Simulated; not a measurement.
**Single-point calculation, with input and output: TlFeCuSe₂ (part 1 of 2)**

- system: TlFeCuSe₂ (I-4m2, 5 atoms in the cell)
- method: DFT r2SCAN, scalar-relativistic, plane waves, PAW, spin-polarised

The structure derives from a Materials Project entry. Figures and captions count atoms from 1; the log counts them from 0 in places.

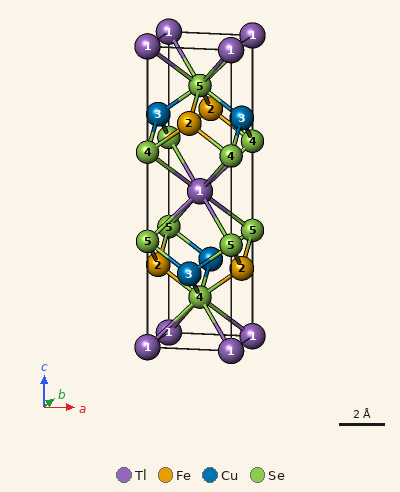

**Figure 1.** The input geometry (ball-and-stick view of the cell 2 times as large as that of the calculation, set on its symmetry axes, seen slightly off an axis; atoms are numbered from 1 in the order of the input). An atom can appear more than once, as a periodic image. Near neighbours in the periodic cell (some may lie outside the picture): Tl has 8 Se at 3.44 Å; Fe has 4 Se at 2.41 Å; Cu has 4 Se at 2.41 Å; Se has 2 Cu at 2.41 Å, 2 Fe at 2.41 Å and 4 Tl at 3.44 Å.

Input
```yaml
crystal:
  lattice:
    - [0.0, -3.905406, 0.0]
    - [3.905406, 0.0, 0.0]
    - [-1.952703, 1.952703, 6.9147]
  atoms:
    - { symbol: Tl, position: [0.0, 0.0, 0.0] }
    - { symbol: Fe, position: [0.75, 0.25, 0.5], spin: 4.0 }
    - { symbol: Cu, position: [0.25, 0.75, 0.5] }
    - { symbol: Se, position: [0.648259, 0.648259, 0.296518] }
    - { symbol: Se, position: [0.351741, 0.351741, 0.703482] }
magnetization:
  spin_polarized: true
basis:
  ecutwfc: 500
  fft_grid_basis: typed
kpoints:
  mp_grid: { grid: [8, 8, 8] }
hamiltonian:
  xc: r2scan
  pseudopotentials: { kind: paw }
scf:
  occupations: { method: gaussian, width: 0.05 }
output:
  forces: true
  stress: true
  eigenvalues: true
  bader: true
  write_density: true
  volumetric_format: npy
  populations: true
  elf: true
```

Run on 2 threads of Intel Xeon @ 2.50GHz (Skylake/Cascade Lake), 189 GiB of memory available, shared host.

Launched with:
```bash
dft run input.yaml --threads 2 --pin off --max-ram 4096MiB --backend cpu --events-out ev --progress --plain --runs-dir out
```

Log
```
Engine: dft, x86_64-unknown-linux-gnu
Pseudopotentials: kind: paw
Pseudopotential: Tl, paw, valence charge 13, recommended cutoff 500 eV (meta_gga), Tl.paw
Pseudopotential: Fe, paw, valence charge 16, recommended cutoff 500 eV (meta_gga), Fe.paw
Pseudopotential: Cu, paw, valence charge 19, recommended cutoff 500 eV (meta_gga), Cu.paw
Pseudopotential: Se, paw, valence charge 16, recommended cutoff 500 eV (meta_gga), Se.paw
Functional definition: r2SCAN
  parameter k0 = 0.174
  parameter k1 = 0.065
  parameter a1 = 4.9479
  exchange = r2scan_x(k0 = k0, k1 = k1, a1 = a1)
  correlation = r2scan_c
Crystal: 5 atoms, lattice volume = 105.464 Å³
Basis set: ecut = 500 eV, 2657 PW (Γ), exchange–correlation on 120×120×240 points (64 copies of the dense FFT grid, shifted against one another)
Bands: 51, of which v1, the nominal top of the filled ones, is band 40 counted from 1 (39 counted from 0)
Symmetry: 8 space group operations
Space group: I-4m2 (ITA 119), of the structure as read, at distance tolerance 4.7e-5 Å
Magnetic group: BNS 119.315 (UNI 975), of the structure as read, at distance tolerance 4.7e-5 Å
k-points: 59 of 512 (time reversal used)
Non-local potential: Tl, projectors of the file, l = 0: 2, l = 1: 2, l = 2: 2, l = 3: 1
Non-local potential: Fe, projectors of the file, l = 0: 3, l = 1: 2, l = 2: 3, l = 3: 1
Non-local potential: Cu, projectors of the file, l = 0: 3, l = 1: 2, l = 2: 3, l = 3: 1
Non-local potential: Se, projectors of the file, l = 0: 2, l = 1: 2, l = 2: 3, l = 3: 1
PAW form: soft (Blöchl's): semilocal exchange-correlation on the pseudo side does not see the compensation charge
PAW frozen core: Tl, regenerated for the run's functional (the file was generated under x = pbe(κ = 0.804, μ = 0.2195149727645171), c = pbe(β = 0.06672455060314922))
PAW frozen core: Fe, regenerated for the run's functional (the file was generated under x = pbe(κ = 0.804, μ = 0.2195149727645171), c = pbe(β = 0.06672455060314922))
PAW frozen core: Cu, regenerated for the run's functional (the file was generated under x = pbe(κ = 0.804, μ = 0.2195149727645171), c = pbe(β = 0.06672455060314922))
PAW frozen core: Se, regenerated for the run's functional (the file was generated under x = pbe(κ = 0.804, μ = 0.2195149727645171), c = pbe(β = 0.06672455060314922))
PAW one-centre angular grid: Tl, 590 points (default); XC on 160 Gauss nodes
PAW one-centre angular grid: Fe, 590 points (default); XC on 160 Gauss nodes
PAW one-centre angular grid: Cu, 590 points (default); XC on 160 Gauss nodes
PAW one-centre angular grid: Se, 590 points (default); XC on 160 Gauss nodes
Initial density: superposition of atomic densities (chi_scale 0.1, normalization cell, long waves kept (reshape's long-wave potential 0.18 eV rms))
Starting moments: Σ|m| = 4 μB on 1 of 5 sites
Initial wavefunctions: pseudopotential atomic-orbital guess
Functional: x = r2scan, c = r2scan; τ floored in thin density (d = 2e-4 eV/Å³)
```

Timing: the run behind this (5 atoms in its input) took 6.1 min (wall time) on 2 threads of Intel Xeon at 2.5 GHz (Skylake/Cascade Lake). The machine was shared, and the program was a development build.
